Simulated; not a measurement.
**ZnSiP2: one candidate structure**

Aim: relax ZnSiP2 from this start, structure listed in a database for this formula (I-42d, No. 122), and see where it ends.

Program: an electronic-structure code. Level of theory: DFT PBE, scalar-relativistic, plane waves, PAW. These are calculated values, not measurements.

### 1 The system as given

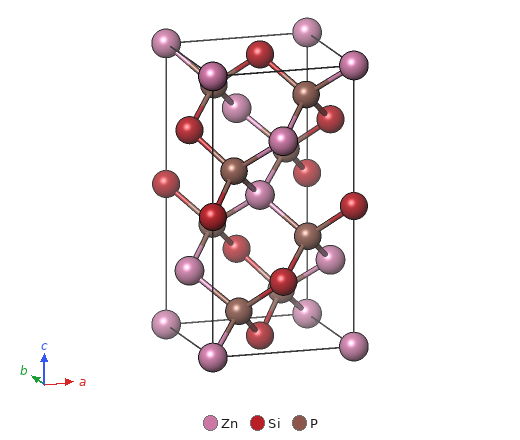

The starting structure, seen slightly off an axis (zinc pink, silicon red, phosphorus brown). Atoms on the faces are drawn again on the opposite ones. The cell drawn here is the conventional one.

Structure file:

```
Zn Si P
1.0
    -2.68670    2.68670    5.23003
     2.68670   -2.68670    5.23003
     2.68670    2.68670   -5.23003
Zn Si P
2 2 4
Direct
  0.00000 0.00000 0.00000
  0.75000 0.25000 0.50000
  0.50000 0.50000 0.00000
  0.25000 0.75000 0.50000
  0.37500 0.39230 0.51730
  0.87500 0.85770 0.48270
  0.60770 0.12500 0.98270
  0.14230 0.62500 0.01730
```

### 2 A first look at the start

Contents of input.yaml:

```yaml
crystal:
  lattice:
    - [-2.6867032364, 2.6867032364, 5.2300306318]
    - [2.6867032364, -2.6867032364, 5.2300306318]
    - [2.6867032364, 2.6867032364, -5.2300306318]
  atoms:
    - { symbol: Zn, position: [0.0, 0.0, 0.0] }
    - { symbol: Zn, position: [0.75, 0.25, 0.5] }
    - { symbol: Si, position: [0.5, 0.5, 0.0] }
    - { symbol: Si, position: [0.25, 0.75, 0.5] }
    - { symbol: P, position: [0.375, 0.3923012, 0.5173012] }
    - { symbol: P, position: [0.875, 0.8576988, 0.4826988] }
    - { symbol: P, position: [0.6076988, 0.125, 0.9826988] }
    - { symbol: P, position: [0.1423012, 0.625, 0.0173012] }
basis:
  ecutwfc: 420
kpoints:
  mp_grid: { grid: [6, 6, 6] }
hamiltonian:
  xc: pbe
scf:
  occupations: { method: gaussian, width: 0.1 }
  lower_state_search: "off"
output:
  forces: true
  stress: true
  eigenvalues: true
```

Command:

```
dft run input.yaml --threads 1 --pin off --max-ram 2560MiB --backend cpu --events-out ev --progress --plain --runs-dir out
```

The program printed:

```text
Warning: RAYON_NUM_THREADS=1 ignored (pool sized by the plan → 1); use --threads N
Engine: dft, aarch64-unknown-linux-gnu
Pseudopotentials: kind: paw
Pseudopotential: Zn, paw, valence charge 12, recommended cutoff 420 eV (normal), Zn.paw
Pseudopotential: Si, paw, valence charge 4, recommended cutoff 420 eV (normal), Si.paw
Pseudopotential: P, paw, valence charge 5, recommended cutoff 420 eV (normal), P.paw
Functional definition: PBE
  parameter kappa = 0.804
  parameter beta = 0.06672455060314922
  exchange = pbe_x(kappa = kappa, mu = beta*pi^2/3)
  correlation = pbe_c(beta = beta)
Crystal: 8 atoms, lattice volume = 151.009 Å³
Basis set: ecut = 420 eV, 2921 PW (Γ), exchange–correlation on 90×90×90 points (8 copies of the dense FFT grid, shifted against one another)
Bands: 34, of which v1, the nominal top of the filled ones, is band 26 counted from 1 (25 counted from 0)
Symmetry: 8 space group operations
Space group: I-42d (ITA 122), of the structure as read, at distance tolerance 5.3e-5 Å
k-points: 30 of 216 (time reversal used)
Non-local potential: Zn, projectors of the file, l = 0: 2, l = 1: 2, l = 2: 3, l = 3: 1
Non-local potential: Si, projectors of the file, l = 0: 2, l = 1: 2, l = 2: 2
Non-local potential: P, projectors of the file, l = 0: 2, l = 1: 2, l = 2: 2
PAW form: soft (Blöchl's): semilocal exchange-correlation on the pseudo side does not see the compensation charge
PAW one-centre angular grid: Zn, 590 points (default); XC on 64 Gauss nodes
PAW one-centre angular grid: Si, 110 points (default); XC on 64 Gauss nodes
PAW one-centre angular grid: P, 110 points (default); XC on 64 Gauss nodes
Initial density: superposition of atomic densities (neutral atoms: chi_scale 0, normalization atom), corrected by the library's trained network
Initial wavefunctions: pseudopotential atomic-orbital guess
Functional: x = pbe(κ = 0.804, μ = 0.2195149727645171), c = pbe(β = 0.06672455060314922)
SCF iter   1: F=—  HF=-10935.047846 eV  |F-HF|=—  |Δ(HF+E_count)|=         —  Δρ=1.01e-3  dr2=9.85e-4  ethr=1.77e-3  ⟨swp⟩=9.0  Hψ=5843  notcnv=0
preconditioner: auto → Resta (q_TF=auto, 2.284 Å⁻¹)  ε∞=6.4  [insulator: Δε(μ)=1.312 eV  Ē_g=9.343 eV  σ=0.100 eV  W_gap=1.00  n_scr=30 (ndim 8)  ℏωp=21.8 eV  f_vac=0.000  D(μ)=0.00/eV (n_scr^D=0)  ε∞_Penn≈6.4]
SCF iter   2: F=—  HF=-10935.045949 eV  |F-HF|=—  |Δ(HF+E_count)|=   1.90e-3  Δρ=5.96e-4  dr2=3.30e-4  ethr=1.90e-6  ⟨swp⟩=3.0  Hψ=2285  notcnv=0  defer=6
SCF iter   3: F=—  HF=-10935.046056 eV  |F-HF|=—  |Δ(HF+E_count)|=   1.07e-4  Δρ=1.36e-4  dr2=3.55e-5  ethr=6.35e-7  ⟨swp⟩=2.0  Hψ=1721  notcnv=0  defer=2
automatic band count: iteration 3 solves 33 bands in place of 34: the levels show a gap, and the empty bands left out lie too high to hold charge; the band table lists the bands solved (type scf.n_extra_bands for more)
SCF iter   4: F=—  HF=-10935.046087 eV  |F-HF|=—  |Δ(HF+E_count)|=   3.14e-5  Δρ=6.39e-5  dr2=7.78e-6  ethr=6.83e-8  ⟨swp⟩=2.0  Hψ=1549  notcnv=0  defer=2
SCF iter   5: F=—  HF=-10935.046088 eV  |F-HF|=—  |Δ(HF+E_count)|=   5.85e-7  Δρ=5.87e-5  dr2=4.30e-6  ethr=1.50e-8  ⟨swp⟩=2.1  Hψ=1632  notcnv=0  defer=2
SCF iter   6: F=—  HF=-10935.046087 eV  |F-HF|=—  |Δ(HF+E_count)|=   5.99e-7  Δρ=9.34e-6  dr2=1.48e-7  ethr=8.27e-9  ⟨swp⟩=2.0  Hψ=1643  notcnv=0  defer=2
SCF iter   7: F=-10935.046088 eV  HF=-10935.046088 eV  |F-HF|=9.14e-9  |Δ(HF+E_count)|=   1.26e-7  Δρ=2.17e-6  dr2=7.84e-9  ethr=1.92e-10  ⟨swp⟩=9.8  Hψ=4746  notcnv=0
SCF 1 converged in 7 iterations: F = -10935.046088 eV  dr2 = 7.84e-9
SCF converged after 7 iterations
Free energy (F): -10935.046088 eV
Harris-Foulkes:  -10935.046088 eV  (|F-HF|=9.14e-9)
Internal energy: -10935.046088 eV  (E = F + TS)
E sigma→0 (E₀):  -10935.046088 eV
Fermi energy:    7.536840 eV
--- Per-component energies (eV) ---
  E_band       = 55.173624
  E_kinetic    = 628.645688
  E_local      = -4484.960387  (includes V_loc(G=0)·N_el)
  E_nonlocal   = 1407.991967
  E_hartree    = 1883.107892
  E_xc         = -634.296510
  E_vxc        = -445.074550  (∫ρ·V_xc dr)
  E_paw        = -6952.171243  (= ΣΔE_a)
  E_vpaw       = -817.647488  (= ΣTr[D̂ρ^β])
  E_aug_tail   = -0.000692  (compensation charges beyond the density's cutoff)
  E_ewald      = -2783.362803
  E_smearing   = -0.000000  (= −TS)
  E_closure    = -0.000000  (closes the sum)
  Σ components = -10935.046088   (vs F -10935.046088, Δ=0.00e0)
--- Forces (eV/Å), atoms counted from 1 ---
  atom   1  Zn     0.00000000     0.00000000    -0.00000000
  atom   2  Zn     0.00000000    -0.00000000    -0.00000000
  atom   3  Si     0.00000000    -0.00000000     0.00000000
  atom   4  Si     0.00000000    -0.00000000     0.00000000
  atom   5  P     -0.05409804     0.00000000    -0.00000000
  atom   6  P      0.05409804    -0.00000000     0.00000000
  atom   7  P     -0.00000000     0.05409804    -0.00000000
  atom   8  P      0.00000000    -0.05409804     0.00000000
  max |Σ_I F_I| component: 2.78e-17 eV/Å
--- Stress (GPa, compression-positive) ---
        2.229349      -0.000000       0.000000
       -0.000000       2.229349       0.000000
        0.000000      -0.000000       2.152513
  P = ⅓ Tr σ = 2.2037 GPa (22.037 kbar)
--- Band table (eV; the first three rows and the last of 30) ---
  k-point 0: bands = ["-6.1845", "-3.2398", "-3.2301", "-3.2301", "-1.7263", "0.1052", "0.1648", "0.1648", "0.1726", "0.2983", "0.3228", "0.3263", "0.4404", "0.4523", "0.4523", "0.6300", "2.1232", "2.5222", "2.5222", "2.8405", "3.3668", "4.5399", "4.5399", "6.7533", "6.7533", "6.8801", "8.1936", "8.7789", "9.5164", "10.1877", "10.1877", "10.3591", "11.6874"]
  k-point 1: bands = ["-5.9906", "-3.6065", "-3.4305", "-3.2580", "-1.3984", "-0.0206", "0.1183", "0.1605", "0.2058", "0.2438", "0.2648", "0.3631", "0.3732", "0.4727", "0.4923", "0.7226", "1.9602", "2.6054", "2.7805", "3.3362", "3.4063", "4.5311", "4.8284", "5.4601", "6.2282", "6.6739", "8.6316", "9.8250", "10.0269", "10.2982", "10.6266", "10.8971", "11.2048"]
  k-point 2: bands = ["-5.4641", "-4.2063", "-3.7248", "-3.4343", "-0.8385", "-0.2071", "0.1278", "0.1536", "0.2024", "0.2238", "0.2643", "0.3132", "0.3776", "0.3903", "0.5099", "0.5194", "1.5318", "2.4349", "3.1705", "3.7720", "4.4195", "4.6532", "5.0921", "5.1938", "5.8988", "6.4660", "9.2372", "9.6581", "9.7752", "10.6111", "10.8241", "10.9836", "11.3725"]
  k-point 29: bands = ["-5.1965", "-5.1965", "-3.2760", "-3.2760", "-0.4688", "-0.4688", "0.1537", "0.1537", "0.2156", "0.2156", "0.2910", "0.2910", "0.3720", "0.3720", "0.6277", "0.6277", "3.0255", "3.0255", "3.2367", "3.2367", "4.7117", "4.7117", "4.9944", "4.9944", "5.7659", "5.7659", "8.4068", "8.4068", "8.6005", "8.6005", "9.4484", "9.4484", "10.7541"]
```

Run time: 14 s. Hardware: 1 thread of Arm Neoverse V2, shared host; peak memory 0.42 GiB.

The probe gives pressure 2.2 GPa, largest force 0.05 eV/Å, gap on this mesh 1.31 eV. The gap decides the next run's mesh: 8×8×8 points and a smearing of 0.02 eV.

(Continued in part 2 of 2.)
